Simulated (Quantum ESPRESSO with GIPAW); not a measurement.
# Reading a static ³¹P powder pattern: Al₂PH₃O₇

Al₂PH₃O₇ in the monoclinic space group C2/m. Shieldings were computed by the GIPAW method with PBEsol in Quantum ESPRESSO, after the atoms had been relaxed with PBEsol-D3(BJ) in the given cell. A straight line, fitted to 5 measured shifts of other solids with a scatter of 0.8 ppm, turns shielding into shift; the zero is 85 % H₃PO₄ in water. The plot shows what the P site would give in a powder that doesn't spin, from the shielding tensor alone; couplings to other nuclei are left out, and 0.99 ppm of broadening is added. The tensor is scaled by the slope of the line, as the shift is.

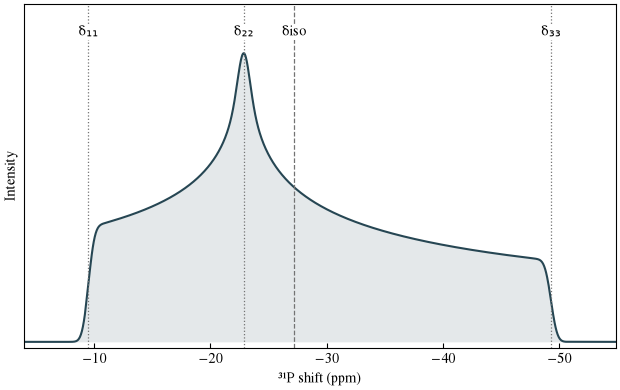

## Exercises

1. At which shifts do the tensor's principal values lie?
2. Where would the line stand under fast magic-angle spinning?
3. How large is the span?

## Answers

1. −9.5, −22.9 and −49.3 ppm: the two ends and the peak between them.
2. At their mean, −27.2 ppm.
3. 39.8 ppm.

Each P atom has four O at 1.54 to 1.56 Å, none of them bridging.

Measured cost of this study's runs, whether or not they are used above (PBEsol, Al2PH3O7, 26 atoms, k-mesh 2×2×3, cutoff 55 Ry), all on 4 MPI ranks of Arm Neoverse V1, shared host:

| program | run | wall time |
| --- | --- | --- |
| Quantum ESPRESSO's pw.x | SCF | 4.3 min |
| Quantum ESPRESSO's gipaw.x | NMR shieldings | 24 min |

Each time is that of one step. Some steps read the files of earlier runs, which need not all be listed here.

[This study's Quantum ESPRESSO runs used a patched development version (8.0dev).]
